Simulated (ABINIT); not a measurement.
## Optical-spectrum calculation, with input and output: TaTi (part 1 of 2)

The run: optical-spectrum calculation of TaTi (Cmmm, 2 atoms in the cell). Method and program: Kohn-Sham DFT of a periodic cell, LDA, PseudoDojo NC SR LDA v0.4.1 standard, no spin polarisation (ABINIT 10.8.3).

The structure derives from a Materials Project entry.

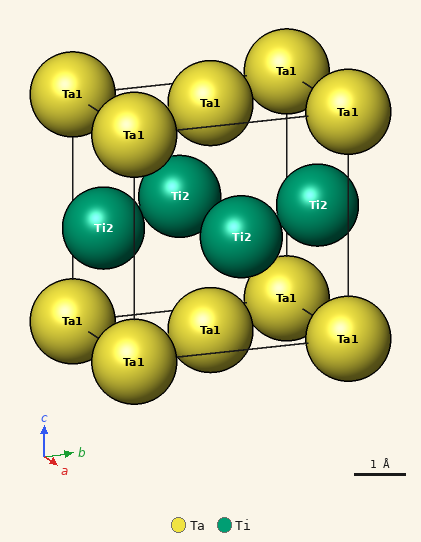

**Figure 1.** The input geometry (spheres-only view of the cell 2 times as large as that of the calculation, set on its symmetry axes, seen slightly off an axis; atoms are numbered from 1 in the order of the input). An atom can appear more than once, as a periodic image.

Input
```
# Datasets
ndtset 3

# Pseudopotentials
pp_dirpath "./"
pseudos "Ta.upf, Ti.upf"

# Structure
acell 2.8186442569 2.8186442569 4.68412869 Angstrom
rprim
     0.5793124375    -0.8151055758     0.0000000000
     0.5793124375     0.8151055758     0.0000000000
     0.0000000000     0.0000000000     1.0000000000
ntypat 2
znucl 73 22
natom 2
typat 1 2
chkprim 0
chksymtnons 0
tolsym 1.0e-6
xred
            0.0            0.0            0.0
            1/2            1/2            1/2

# Plane-wave basis
ecut 952.398519 eV

# k points
ngkpt 16 16 10
nshiftk 1
shiftk 0.0 0.0 0.0
istwfk *1

# Exchange and correlation
ixc 7

# Bands and occupations
occopt 3
tsmear 0.00734986

# SCF cycle
nstep 80

# Output
iomode 3
prteig 0
prtebands 0

# Dataset 1: ground state
nband1 17
tolvrs1 1.0e-12
prtden1 1
prtwf1 0
kptopt1 1

# Dataset 2: empty bands at fixed density
iscf2 -3
getden2 1
nband2 24
nbdbuf2 4
tolwfr2 1.0e-12
nstep2 120
prtden2 0
kptopt2 1

# Dataset 3: wave functions and velocity matrix elements in the full zone
optdriver3 8
wfk_task3 "wfk_optics_fullbz"
getwfk3 2
nband3 20
kptopt3 1
prtevk3 1
inclvkb3 2
```

File optic.abi
```
&FILES
 ddkfile_1 = 'runo_DS3_1_EVK.nc',
 ddkfile_2 = 'runo_DS3_2_EVK.nc',
 ddkfile_3 = 'runo_DS3_3_EVK.nc',
 wfkfile = 'runo_DS3_WFK.nc'
/
&PARAMETERS
 broadening = 0.007350,
 domega = 0.002,
 maxomega = 0.8,
 scissor = 0.000000,
 tolerance = 0.002
/
&COMPUTATIONS
 num_lin_comp = 3,
 lin_comp = 11,22,33,
 num_nonlin_comp = 0
/
```

Hardware: 4 threads of AMD EPYC (Zen 5), 32 GiB of memory available, shared host.

Run as:
```bash
mpirun --bind-to none -np 4 abinit run.abi > log 2>&1
optic optic.abi > optic.log 2>&1
```

What the program printed
```
.Version 10.8.3 of ABINIT
 DATASET    1 : space group Cm m m (# 65); Bravais oC (1-face-center ortho.)
================================================================================
 Values of the parameters that define the memory need for DATASET  1.
     intxc =       0    ionmov =       0      iscf =       7    lmnmax =       8
     lnmax =       8     mgfft =      48  mpssoang =       4    mqgrid =    3001
     natom =       2  nloc_mem =       1    nspden =       1   nspinor =       1
    nsppol =       1      nsym =       8    n1xccc =    2501    ntypat =       2
    occopt =       3   xclevel =       1
       mpw =        2371          nfft =       43200          nkpt =         438
================================================================================
================================================================================

 DATASET    2 : space group Cm m m (# 65); Bravais oC (1-face-center ortho.)
================================================================================
 Values of the parameters that define the memory need for DATASET  2.
     intxc =       0    ionmov =       0      iscf =      -3    lmnmax =       8
     lnmax =       8     mgfft =      48  mpssoang =       4    mqgrid =    3001
     natom =       2  nloc_mem =       1    nspden =       1   nspinor =       1
    nsppol =       1      nsym =       8    n1xccc =    2501    ntypat =       2
    occopt =       3   xclevel =       1
       mpw =        2371          nfft =       43200          nkpt =         438
================================================================================
================================================================================

 DATASET    3 : space group Cm m m (# 65); Bravais oC (1-face-center ortho.)
================================================================================
 Values of the parameters that define the memory need for DATASET  3.
     intxc =       0    ionmov =       0      iscf =       7    lmnmax =       8
     lnmax =       8     mgfft =      48  mpssoang =       4    mqgrid =    3001
     natom =       2  nloc_mem =       1    nspden =       1   nspinor =       1
    nsppol =       1      nsym =       8    n1xccc =    2501    ntypat =       2
    occopt =       3   xclevel =       1
       mpw =        2371          nfft =       43200          nkpt =         438
================================================================================
================================================================================

--------------------------------------------------------------------------------
------------- Echo of variables that govern the present computation ------------
--------------------------------------------------------------------------------
 -outvars: echo values of preprocessed input variables --------
            acell      5.3264656919E+00  5.3264656919E+00  8.8517203626E+00 Bohr
              amu      1.80947900E+02  4.78800000E+01
          chkprim           0
      chksymtnons           0
             ecut      3.50000000E+01 Hartree
           getden1          0
           getden2          1
           getden3          0
           getwfk1          0
           getwfk2          0
           getwfk3          2
             iscf1          7
             iscf2         -3
             iscf3          7
                       outvar_i_n : Printing only first  50 k-points.
              ixc           7
           jdtset        1    2    3
                       outvar_i_n : Printing only first  50 k-points.
         kptrlatt       16    0    0      0   16    0      0    0   10
          kptrlen      8.52234511E+01
            natom           2
            nband1         17
            nband2         24
            nband3         20
           nbdbuf1          0
           nbdbuf2          4
           nbdbuf3          0
           ndtset           3
            ngfft          30      30      48
             nkpt         438
            nstep1         80
            nstep2        120
            nstep3         80
             nsym           8
           ntypat           2
                       prtocc : prtvol=0, do not print more k-points.
                       prtocc : prtvol=0, do not print more k-points.
                       prtocc : prtvol=0, do not print more k-points.
           occopt           3
        optdriver1          0
        optdriver2          0
        optdriver3          8
           prtden1          1
           prtden2          0
           prtden3          1
        prtebands           0
           prteig           0
           prtevk1          0
           prtevk2          0
           prtevk3          1
            prtwf1          0
            prtwf2          1
            prtwf3          1
            rprim      5.7931243750E-01 -8.1510557580E-01  0.0000000000E+00
                       5.7931243750E-01  8.1510557580E-01  0.0000000000E+00
                       0.0000000000E+00  0.0000000000E+00  1.0000000000E+00
          spgroup          65
           tolsym      1.00000000E-06
           tolvrs1     1.00000000E-12
           tolvrs2     0.00000000E+00
           tolvrs3     0.00000000E+00
           tolwfr1     0.00000000E+00
           tolwfr2     1.00000000E-12
           tolwfr3     0.00000000E+00
           tsmear      7.34986000E-03 Hartree
            typat      1  2
         wfk_task1          0
         wfk_task2          0
         wfk_task3          7
                       outvars : Printing only first  50 k-points.
           xangst      0.0000000000E+00  0.0000000000E+00  0.0000000000E+00
                       1.6328756749E+00  0.0000000000E+00  2.3420643450E+00
            xcart      0.0000000000E+00  0.0000000000E+00  0.0000000000E+00
                       3.0856878232E+00  0.0000000000E+00  4.4258601813E+00
             xred      0.0000000000E+00  0.0000000000E+00  0.0000000000E+00
                       5.0000000000E-01  5.0000000000E-01  5.0000000000E-01
            znucl       73.00000   22.00000

================================================================================

 chkinp: Checking input parameters for consistency, jdtset=   1.

 chkinp: Checking input parameters for consistency, jdtset=   2.

 chkinp: Checking input parameters for consistency, jdtset=   3.

================================================================================
== DATASET  1 ==================================================================

--- !DatasetInfo
iteration_state: {dtset: 1, }
dimensions: {natom: 2, nkpt: 438, mband: 17, nsppol: 1, nspinor: 1, nspden: 1, mpw: 2371, }
cutoff_energies: {ecut:  35.0, pawecutdg:  -1.0, }
electrons: {nelect:   2.50000000E+01, charge:   0.00000000E+00, occopt:   3.00000000E+00, tsmear:   7.34986000E-03, }
meta: {optdriver: 0, ionmov: 0, optcell: 0, iscf: 7, paral_kgb: 0, }
...

 Exchange-correlation functional for the present dataset will be:
  LDA: Perdew-Wang 92 LSD fit to Ceperley-Alder data - ixc=7
  J.P.Perdew and Y.Wang, PRB 45, 13244 (1992)

 Real(R)+Recip(G) space primitive vectors, cartesian coordinates (Bohr,Bohr^-1):
 R(1)=  3.0856878 -4.3416319  0.0000000  G(1)=  0.1620384 -0.1151641  0.0000000
 R(2)=  3.0856878  4.3416319  0.0000000  G(2)=  0.1620384  0.1151641  0.0000000
 R(3)=  0.0000000  0.0000000  8.8517204  G(3)=  0.0000000  0.0000000  0.1129724
 Unit cell volume ucvol=  2.3717159E+02 bohr^3
 Angles (23,13,12)=  9.00000000E+01  9.00000000E+01  1.09195605E+02 degrees

 getcut: wavevector=  0.0000  0.0000  0.0000  ngfft=  30  30  48
         ecut(hartree)=     35.000   => boxcut(ratio)=   2.03617

--- Pseudopotential description ------------------------------------------------
- pspini: atom type   1  psp file is ./Ta.upf
  73.00000  13.00000  180309                  znucl, zion, pspdat
12 -1012 3 -1 1432                            pspcod,pspxc,lmax,lloc,mmax
     nproj     2     2     2     2

- pspini: atom type   2  psp file is ./Ti.upf
  22.00000  12.00000  180309                  znucl, zion, pspdat
12 -1012 2 -1 1568                            pspcod,pspxc,lmax,lloc,mmax
     nproj     2     2     2     0

   9.12412355E+02                                ecore*ucvol(ha*bohr**3)
--------------------------------------------------------------------------------

================================================================================

--- !BeginCycle
iteration_state: {dtset: 1, }
solver: {iscf: 7, nstep: 80, nline: 4, wfoptalg: 0, }
tolerances: {tolvrs: 1.00E-12, }
...

     iter   Etot(hartree)      deltaE(h)  residm     vres2
 ETOT  1  -124.39223193348    -1.244E+02 2.333E-01 2.107E+02
 ETOT  2  -123.26327235464     1.129E+00 1.564E-01 8.914E+03
 ETOT  3  -124.48485277494    -1.222E+00 1.779E-02 1.574E+02
 ETOT  4  -124.51054946304    -2.570E-02 1.972E-02 6.427E+00
 ETOT  5  -124.51151063449    -9.612E-04 5.205E-03 3.988E-02
 ETOT  6  -124.51153123965    -2.061E-05 7.214E-03 2.690E-02
 ETOT  7  -124.51153595571    -4.716E-06 4.722E-03 3.257E-03
 ETOT  8  -124.51153661169    -6.560E-07 6.815E-03 1.810E-04
 ETOT  9  -124.51153668084    -6.915E-08 2.993E-03 7.863E-05
 ETOT 10  -124.51153669826    -1.742E-08 4.595E-03 3.065E-07
 ETOT 11  -124.51153670004    -1.779E-09 1.519E-03 5.280E-07
 ETOT 12  -124.51153670067    -6.293E-10 2.051E-03 1.762E-08
 ETOT 13  -124.51153670084    -1.725E-10 1.105E-03 2.205E-08
 ETOT 14  -124.51153670089    -5.143E-11 1.357E-03 4.945E-11
 ETOT 15  -124.51153670094    -4.395E-11 6.694E-04 2.967E-10
 ETOT 16  -124.51153670098    -4.022E-11 8.401E-04 3.104E-12
 ETOT 17  -124.51153670101    -3.556E-11 4.732E-04 5.519E-12
 ETOT 18  -124.51153670103    -1.667E-11 6.072E-04 1.261E-13

 At SCF step   18       vres2   =  1.26E-13 < tolvrs=  1.00E-12 =>converged.

 Cartesian components of stress tensor (hartree/bohr^3)
  sigma(1 1)=  3.06280913E-04  sigma(3 2)=  0.00000000E+00
  sigma(2 2)=  3.01027257E-04  sigma(3 1)=  0.00000000E+00
  sigma(3 3)=  3.36846506E-04  sigma(2 1)=  0.00000000E+00
```

Run time: the ABINIT run behind this (2 atoms in its input) took 3.4 min (wall time) on 4 MPI ranks of AMD EPYC 9R45 (Zen 5). The machine was shared with other jobs, which can slow a run.
